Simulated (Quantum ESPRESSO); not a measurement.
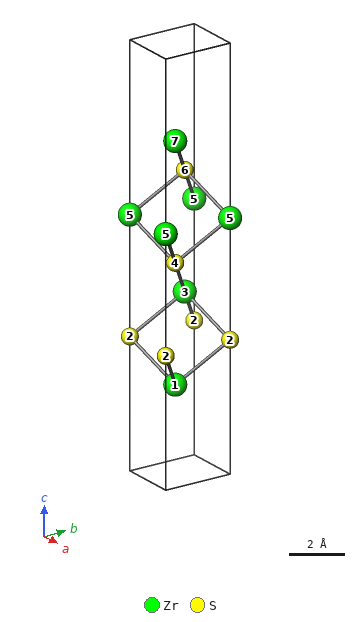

**Figure 1.** The structure as given in the input (ball-and-stick view of the cell of the calculation, with the vacuum cut short, seen slightly off an axis; atoms are numbered from 1 in the order of the input). Near neighbours in the crystal (not all of them lie inside the picture): Zr has 3 S at 2.62 to 2.63 Å; S has 6 Zr at 2.62 to 2.63 Å; Zr has 6 S at 2.62 to 2.63 Å.

Run report: Zr$_{4}$S$_{3}$, workfunction calculation (part 1 of 2)

- system: Zr$_{4}$S$_{3}$ (slab, 7 atoms in the cell)
- method: Kohn-Sham DFT of a periodic cell, PBE, PseudoDojo 0.4.1 SR PBE standard, no spin polarisation (Quantum ESPRESSO 7.5)

The structure derives from an entry of the Crystallography Open Database.

## What the program printed
```
This program is part of the open-source Quantum ESPRESSO suite
     for quantum simulation of materials; please cite
         "P. Giannozzi et al., J. Phys.:Condens. Matter 21 395502 (2009);
         "P. Giannozzi et al., J. Phys.:Condens. Matter 29 465901 (2017);
         "P. Giannozzi et al., J. Chem. Phys. 152 154105 (2020);
          URL
     in publications or presentations arising from this work. More details at

     Message from routine setup:
     using ibrav=0 with symmetry is DISCOURAGED, use correct ibrav instead

     G-vector sticks info
     --------------------
     sticks:   dense  smooth     PW     G-vecs:    dense   smooth      PW
     Sum         889     889    253               140263   140263   21533

     Using Slab Decomposition

     bravais-lattice index     =            0
     lattice parameter (alat)  =       7.0153  a.u.
     unit-cell volume          =    1940.4906 (a.u.)^3
     number of atoms/cell      =            7
     number of atomic types    =            2
     number of electrons       =        66.00
     number of Kohn-Sham states=           44
     kinetic-energy cutoff     =      66.0000  Ry
     charge density cutoff     =     264.0000  Ry
     scf convergence threshold =      7.0E-09
     mixing beta               =       0.3000
     number of iterations used =            8  local-TF  mixing
     Exchange-correlation= PBE
                           (   1   4   3   4   0   0   0)

     celldm(1)=   7.015250  celldm(2)=   0.000000  celldm(3)=   0.000000
     celldm(4)=   0.000000  celldm(5)=   0.000000  celldm(6)=   0.000000

     crystal axes: (cart. coord. in units of alat)
               a(1) = (   1.000000   0.000000   0.000000 )
               a(2) = (  -0.500000   0.866025   0.000000 )
               a(3) = (   0.000000   0.000000   6.490100 )

     reciprocal axes: (cart. coord. in units 2 pi/alat)
               b(1) = (  1.000000  0.577350 -0.000000 )
               b(2) = (  0.000000  1.154701  0.000000 )
               b(3) = (  0.000000 -0.000000  0.154081 )

     PseudoPot. # 1 for Zr read from file:
     Zr.upf
     Pseudo is Norm-conserving + core correction, Zval = 12.0
     Generated using ONCVPSP code by D. R. Hamann
     Using radial grid of 1622 points,  6 beta functions with:
                l(1) =   0
                l(2) =   0
                l(3) =   1
                l(4) =   1
                l(5) =   2
                l(6) =   2

     PseudoPot. # 2 for S  read from file:
     S.upf
     Pseudo is Norm-conserving + core correction, Zval =  6.0
     Generated using ONCVPSP code by D. R. Hamann
     Using radial grid of 1146 points,  6 beta functions with:
                l(1) =   0
                l(2) =   0
                l(3) =   1
                l(4) =   1
                l(5) =   2
                l(6) =   2

     atomic species   valence    mass     pseudopotential
     Zr               12.00    91.22400     Zr( 1.00)
     S                 6.00    32.06000     S ( 1.00)

     12 Sym. Ops., with inversion, found ( 6 have fractional translation)

   Cartesian axes

     site n.     atom                  positions (alat units)
         1        Zr     tau(   1) = (   0.5000000   0.2886751   2.0203051  )
         2        S      tau(   2) = (   0.0000000   0.0000000   2.4285534  )
         3        Zr     tau(   3) = (  -0.0000000   0.5773503   2.8368017  )
         4        S      tau(   4) = (   0.5000000   0.2886751   3.2450500  )
         5        Zr     tau(   5) = (   0.0000000   0.0000000   3.6532983  )
         6        S      tau(   6) = (  -0.0000000   0.5773503   4.0615465  )
         7        Zr     tau(   7) = (   0.5000000   0.2886751   4.4697948  )

     number of k points=    10  Fermi-Dirac smearing, width (Ry)=  0.0037
                       cart. coord. in units 2pi/alat
        k(    1) = (   0.0000000   0.0000000   0.0000000), wk =   0.0312500
        k(    2) = (   0.0000000   0.1443376   0.0000000), wk =   0.1875000
        k(    3) = (   0.0000000   0.2886751   0.0000000), wk =   0.1875000
        k(    4) = (   0.0000000   0.4330127   0.0000000), wk =   0.1875000
        k(    5) = (   0.0000000  -0.5773503   0.0000000), wk =   0.0937500
        k(    6) = (   0.1250000   0.2165064   0.0000000), wk =   0.1875000
        k(    7) = (   0.1250000   0.3608439   0.0000000), wk =   0.3750000
        k(    8) = (   0.1250000   0.5051815   0.0000000), wk =   0.3750000
        k(    9) = (   0.2500000   0.4330127   0.0000000), wk =   0.1875000
        k(   10) = (   0.2500000   0.5773503   0.0000000), wk =   0.1875000

     Dense  grid:   140263 G-vectors     FFT dimensions: (  45,  45, 240)

     Initial potential from superposition of free atoms

     starting charge      65.9905, renormalised to      66.0000

     negative rho (up, down):  3.835E-05 0.000E+00
     Starting wfcs are   52 randomized atomic wfcs

     Self-consistent Calculation

     iteration #  1     ecut=    66.00 Ry     beta= 0.30
     Davidson diagonalization with overlap
     ethr =  1.00E-02,  avg # of iterations =  2.9

     total energy              =    -471.58805931 Ry
     estimated scf accuracy    <       0.76358170 Ry

     iteration #  2     ecut=    66.00 Ry     beta= 0.30
     Davidson diagonalization with overlap
     ethr =  1.16E-03,  avg # of iterations =  3.2

     total energy              =    -471.58668007 Ry
     estimated scf accuracy    <       0.38867312 Ry

     iteration #  3     ecut=    66.00 Ry     beta= 0.30
     Davidson diagonalization with overlap
     ethr =  5.89E-04,  avg # of iterations =  1.6

     total energy              =    -471.59952066 Ry
     estimated scf accuracy    <       0.06004407 Ry

     iteration #  4     ecut=    66.00 Ry     beta= 0.30
     Davidson diagonalization with overlap
     ethr =  9.10E-05,  avg # of iterations =  4.8

     total energy              =    -471.60024609 Ry
     estimated scf accuracy    <       0.04534105 Ry

     iteration #  5     ecut=    66.00 Ry     beta= 0.30
     Davidson diagonalization with overlap
     ethr =  6.87E-05,  avg # of iterations =  2.2

     total energy              =    -471.60320890 Ry
     estimated scf accuracy    <       0.00727987 Ry

     iteration #  6     ecut=    66.00 Ry     beta= 0.30
     Davidson diagonalization with overlap
     c_bands:  1 eigenvalues not converged
     ethr =  1.10E-05,  avg # of iterations =  8.6

     total energy              =    -471.60355092 Ry
     estimated scf accuracy    <       0.00581543 Ry

     iteration #  7     ecut=    66.00 Ry     beta= 0.30
     Davidson diagonalization with overlap
     ethr =  8.81E-06,  avg # of iterations =  1.6

     total energy              =    -471.60352283 Ry
     estimated scf accuracy    <       0.00274340 Ry

     iteration #  8     ecut=    66.00 Ry     beta= 0.30
     Davidson diagonalization with overlap
     ethr =  4.16E-06,  avg # of iterations =  3.4

     total energy              =    -471.60307078 Ry
     estimated scf accuracy    <       0.00270140 Ry

     iteration #  9     ecut=    66.00 Ry     beta= 0.30
     Davidson diagonalization with overlap
     ethr =  4.09E-06,  avg # of iterations =  2.1

     total energy              =    -471.60340599 Ry
     estimated scf accuracy    <       0.00074689 Ry

     iteration # 10     ecut=    66.00 Ry     beta= 0.30
     Davidson diagonalization with overlap
     ethr =  1.13E-06,  avg # of iterations =  3.2

     negative rho (up, down):  4.931E-04 0.000E+00

     total energy              =    -471.60334704 Ry
     estimated scf accuracy    <       0.00074852 Ry

     iteration # 11     ecut=    66.00 Ry     beta= 0.30
     Davidson diagonalization with overlap
     ethr =  1.13E-06,  avg # of iterations =  3.4

     negative rho (up, down):  2.699E-04 0.000E+00

     total energy              =    -471.60350327 Ry
     estimated scf accuracy    <       0.00003616 Ry

     iteration # 12     ecut=    66.00 Ry     beta= 0.30
     Davidson diagonalization with overlap
     ethr =  5.48E-08,  avg # of iterations =  5.4

     total energy              =    -471.60352556 Ry
     estimated scf accuracy    <       0.00003789 Ry

     iteration # 13     ecut=    66.00 Ry     beta= 0.30
     Davidson diagonalization with overlap
     ethr =  5.48E-08,  avg # of iterations =  3.2

     total energy              =    -471.60353550 Ry
     estimated scf accuracy    <       0.00002164 Ry

     iteration # 14     ecut=    66.00 Ry     beta= 0.30
     Davidson diagonalization with overlap
     ethr =  3.28E-08,  avg # of iterations =  1.4

     total energy              =    -471.60353737 Ry
     estimated scf accuracy    <       0.00000029 Ry

     iteration # 15     ecut=    66.00 Ry     beta= 0.30
     Davidson diagonalization with overlap
     ethr =  4.46E-10,  avg # of iterations =  5.8

     negative rho (up, down):  2.899E-06 0.000E+00

     total energy              =    -471.60353753 Ry
     estimated scf accuracy    <       0.00000034 Ry

     iteration # 16     ecut=    66.00 Ry     beta= 0.30
     Davidson diagonalization with overlap
     ethr =  4.46E-10,  avg # of iterations =  1.7

     negative rho (up, down):  4.603E-06 0.000E+00

     total energy              =    -471.60353752 Ry
     estimated scf accuracy    <       0.00000005 Ry

     iteration # 17     ecut=    66.00 Ry     beta= 0.30
     Davidson diagonalization with overlap
     ethr =  8.06E-11,  avg # of iterations =  3.9

     total energy              =    -471.60353753 Ry
     estimated scf accuracy    <       0.00000001 Ry

     iteration # 18     ecut=    66.00 Ry     beta= 0.30
     Davidson diagonalization with overlap
     ethr =  1.68E-11,  avg # of iterations =  2.7

     End of self-consistent calculation

          k = 0.0000 0.0000 0.0000 ( 17475 PWs)   bands (ev):

   -45.4883 -45.4753 -45.3567 -45.3567 -23.7395 -23.6125 -23.4865 -23.4840
   -23.4840 -23.4689 -23.4689 -23.4408 -23.2096 -23.2096 -23.2096 -23.2096
   -11.1147 -10.4678  -9.9918  -3.0056  -1.7342  -1.1857  -1.1857  -0.3820
    -0.3820  -0.1919   0.4915   0.4915   3.0781   3.5135   3.5135   3.7843
     4.0134   4.1150   4.2717   4.2717   4.3877   4.3877   4.7148   5.4579
     5.4579   5.5662   5.5662   5.8434

          k = 0.0000 0.1443 0.0000 ( 17509 PWs)   bands (ev):

   -45.4853 -45.4733 -45.3546 -45.3546 -23.7233 -23.6114 -23.5261 -23.5085
   -23.4947 -23.4743 -23.4679 -23.4429 -23.2379 -23.2374 -23.2161 -23.2160
   -10.9721 -10.3971 -10.0183  -2.8111  -1.8642  -1.1424  -1.0725  -0.9525
    -0.4116  -0.1964   0.0148   0.2810   2.9473   3.2584   3.5657   3.8179
     3.9683   4.3391   4.4121   4.5243   4.5907   4.9319   5.1240   5.2015
     5.5542   5.7816   5.7823   5.9729

          k = 0.0000 0.2887 0.0000 ( 17572 PWs)   bands (ev):

   -45.4780 -45.4684 -45.3496 -45.3496 -23.6852 -23.6442 -23.6055 -23.5441
   -23.5184 -23.4892 -23.4656 -23.4489 -23.3048 -23.3031 -23.2316 -23.2315
   -10.6303 -10.2317 -10.0624  -2.4390  -2.0578  -1.5092  -1.3930  -1.0981
    -0.8304  -0.5055  -0.2586  -0.0370   2.2987   3.3641   3.6613   3.7541
     4.5323   4.6231   4.7477   4.7946   5.2009   5.2805   5.4227   5.6767
     5.9067   6.1635   6.3462   6.4098

          k = 0.0000 0.4330 0.0000 ( 17576 PWs)   bands (ev):

   -45.4702 -45.4640 -45.3447 -45.3447 -23.7309 -23.6898 -23.6170 -23.5441
   -23.5410 -23.5050 -23.4678 -23.4565 -23.3689 -23.3660 -23.2470 -23.2468
   -10.3993 -10.0698  -9.9639  -2.8139  -2.2049  -1.7864  -1.3749  -1.1764
    -1.0752  -0.6004  -0.4712  -0.1575   1.7788   3.0124   4.2460   4.2703
     4.4472   5.1139   5.4279   5.5398   5.5709   5.8167   6.0016   6.0158
     6.0898   6.5126   6.5392   6.9532

          k = 0.0000-0.5774 0.0000 ( 17550 PWs)   bands (ev):

   -45.4666 -45.4626 -45.3426 -45.3426 -23.7671 -23.7175 -23.5902 -23.5501
   -23.5480 -23.5117 -23.4692 -23.4622 -23.3927 -23.3916 -23.2534 -23.2532
   -10.3837  -9.9980  -9.8350  -3.1461  -2.2531  -1.8198  -1.3453  -1.2409
    -1.1002  -0.6371  -0.5107  -0.1665   1.5870   2.8670   4.3471   4.6748
     4.6769   5.3095   5.6509   5.8572   6.0024   6.0030   6.2870   6.3769
     6.5295   6.6931   6.9195   6.9386

          k = 0.1250 0.2165 0.0000 ( 17555 PWs)   bands (ev):
```

Timing: the Quantum ESPRESSO run behind this took 4.5 min on one thread of Arm Neoverse V2. The host was shared, so the time is rough.
